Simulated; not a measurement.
# MoH+ (singlet): inputs that go wrong at distance Mo1–H2 = 1.793 Å

2 inputs are run for MoH+ (singlet) as typed; the log has to tell whether the result can be used and what must change.

Computed with an electronic-structure code, Gaussian basis. Level: the settings change from run to run.

62 further runs of the same task are left out: 41 for a known fault of the program, 19 that didn't finish, 2 set aside as unsound or not needed.

## 1. The geometry

The geometry derives from a PBE0/def2-TZVP stationary point (not a proven minimum). One bond is set to the value named and the two fragments are kept rigid. No spin-orbit coupling is included. Elements past krypton take def2 core potentials.

2 atoms, charge 1, spin multiplicity 1.

Atoms are counted from 1 here; the program's logs count them from 0.

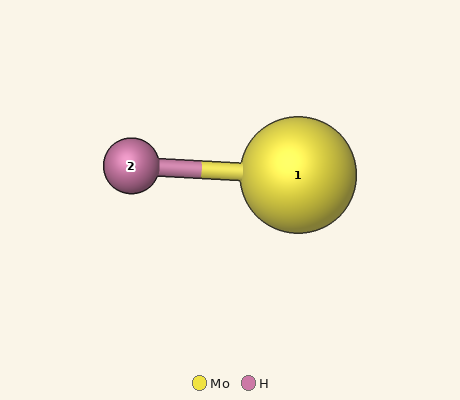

The structure; molybdenum yellow, hydrogen pink; atoms are numbered from 1 in the order of the file.

Geometry (Å):

```xyz
2
HMo
Mo    0.0000    0.0000    0.0000
H     0.0000    0.0000    1.7930
```

## 2. Attempt 1

Input file in.yaml:

```yaml
crystal:
  periodic: [false, false, false]
  atoms:
    - {symbol: Mo, position_ang: [0.300000, 0.050000, 1.793000]}
    - {symbol: H, position_ang: [0.000000, 0.000000, 1.793000]}
basis:
  gaussian: {orbitals: def2-SVP}
total_charge: 1
correlation: {active_space: {ras: {orbitals: [7, 0, 29], electrons: 14, max_holes: 2, max_particles: 2}, fixed_orbitals: true}}
```

Started as:

```sh
$ dft run in.yaml --threads 1 --pin off --events-out ev --progress --plain --max-ram 2393MiB
```

The program printed:

```text
Functional definition: HF
  name "HF"
  cite "Fock, Z. Phys. 61, 126 (1930) doi:10.1007/BF01340294"
  parent pbe
  exchange = exact_x
  correlation = 0
378 factors; integrals over basis functions are off by at most 8.1e-5 eV
mean field evaluation 1: about -1473.3921 eV, gradient 3.1e1 eV
mean field evaluation 2: about -1473.4065 eV, gradient 3.1e1 eV
mean field evaluation 4: about -1475.8499 eV, gradient 1.5e0 eV
mean field evaluation 8: about -1475.8949 eV, gradient 4.9e-3 eV
mean field evaluation 16: about -1476.7242 eV, gradient 3.2e0 eV
mean field evaluation 32: about -1474.2044 eV, gradient 2.1e1 eV
mean field evaluation 64: about -1475.8548 eV, gradient 4.0e-6 eV
mean field evaluation 96: about -1476.7612 eV, gradient 1.0e0 eV
mean field evaluation 128: about -1470.5146 eV, gradient 4.4e0 eV
mean field evaluation 160: about -1475.8476 eV, gradient 1.3e0 eV
a density is far from that of the atoms, so the factors are made again for it
407 factors; integrals over basis functions are off by at most 2.6e-5 eV
mean field evaluation 192: about -1476.7629 eV, gradient 1.5e-6 eV
mean field evaluation 224: about -1476.1958 eV, gradient 1.3e-1 eV
mean field evaluation 256: about -1469.9091 eV, gradient 1.4e0 eV
mean field evaluation 288: about -1475.9718 eV, gradient 1.2e0 eV
mean field evaluation 320: about -1470.5129 eV, gradient 4.4e0 eV
mean field evaluation 352: about -1476.7320 eV, gradient 8.3e-1 eV
mean field -1476.76294551 eV, -54.2700372616 hartree, gradient 1.7e-6 eV, S^2 0.000000; 20 other end points of the search recorded, 0 dependent functions left out
reference -1476.76294551 eV, -54.2700372616 hartree; 7, 7 occupied and 29, 29 virtual orbitals, 407 factors
state -1482.25277433 eV, -54.4717847497 hartree
Total energy: -1482.25277433 eV, -54.4717847497 hartree
```

It took 1.9 s on 1 thread of Arm Neoverse V2, shared host.

**Diagnosis.** The run converged, which proves nothing about the input. One atom lies on top of another. The shortest distance is 0.30 Å, against 1.79 Å in the geometry of step 1. Its energy belongs to another geometry. Fix: restore its position.

## 3. Attempt 2

Input file in.yaml:

```yaml
crystal:
  periodic: [false, false, false]
  atoms:
    - {symbol: Mo, position_ang: [0.300000, 0.050000, 2.093000]}
    - {symbol: H, position_ang: [0.000000, 0.000000, 1.793000]}
basis:
  gaussian: {orbitals: def2-mTZVP}
total_charge: 1
magnetization: {spin_polarized: false}
correlation: {method: bccd, electrons: valence}
accuracy: high
scf: {lower_state_search: light}
```

The command is unchanged.

The program printed (excerpt; [...] marks lines left out):

```text
Functional definition: HF
  name "HF"
  cite "Fock, Z. Phys. 61, 126 (1930) doi:10.1007/BF01340294"
  parent pbe
[...]
710 factors; integrals over basis functions are off by at most 3.3e-9 eV
[...]
mean field -1666.23960882 eV, -61.2331762063 hartree, gradient 3.6e-8 eV, S^2 0.000000; 15 other end points of the search recorded, 0 dependent functions left out; unrestricted orbitals would lower it
[...]
determinant -1666.23960882 eV, -61.2331762063 hartree, with singles and doubles -1670.74716249 eV, -61.3988257483 hartree
determinant -1665.66159283 eV, -61.2119345105 hartree, with singles and doubles -1670.83806911 eV, -61.4021665050 hartree
determinant -1665.43897154 eV, -61.2037533290 hartree, with singles and doubles -1669.93488231 eV, -61.3689750025 hartree
determinant -1665.21495708 eV, -61.1955209495 hartree, with singles and doubles -1669.77038106 eV, -61.3629296929 hartree
determinant -1662.35535042 eV, -61.0904323430 hartree, with singles and doubles -1667.54841687 eV, -61.2812740150 hartree
determinant -1661.04729032 eV, -61.0423620209 hartree, with singles and doubles -1666.16107785 eV, -61.2302902463 hartree
determinant -1666.23960882 eV, -61.2331762063 hartree, with singles and doubles -1670.83474690 eV, -61.4020444161 hartree
determinant -1665.66159283 eV, -61.2119345105 hartree, with singles and doubles -1670.85242828 eV, -61.4026941950 hartree
unrestricted determinant -1667.54073716 eV, -61.2809917909 hartree, S^2 1.8740
reference -1666.23960882 eV, -61.2331762063 hartree; 7, 7 occupied and 29, 29 virtual orbitals, 710 factors
second order -3.95946953 eV of doubles, -0.00000000 eV of singles
cycle   1  -4.64944595 eV  change   -5.4e-2 eV  update   2.1e-2
[...]
cycle  57  -4.59481057 eV  change  -3.9e-11 eV  update  3.3e-10
WARN: the results are in doubt because among natural orbitals full CI differs from the method by -0.098 eV
Total energy: -1670.83441939 eV, -61.4020323803 hartree
In doubt: among natural orbitals full CI differs from the method by -0.098 eV
```

It took 5.5 s on 1 thread of Arm Neoverse V2, shared host.

**Diagnosis.** The run converged, which proves nothing about the input. One atom lies on top of another. The shortest distance is 0.43 Å, against 1.79 Å in the geometry of step 1. Its energy belongs to another geometry. Fix: restore its position.

## 4. Summary

```csv
attempt,level,ended,cause,time
1,CISD/def2-SVP,converged,one atom lies on top of another,1.9 s
2,BCCD on RHF/def2-mTZVP,converged,one atom lies on top of another,5.5 s
```

2 converged. The input that converges on a wrong geometry or spin is the dangerous one: no error points at it, so geometry and ⟨S²⟩ have to be checked.
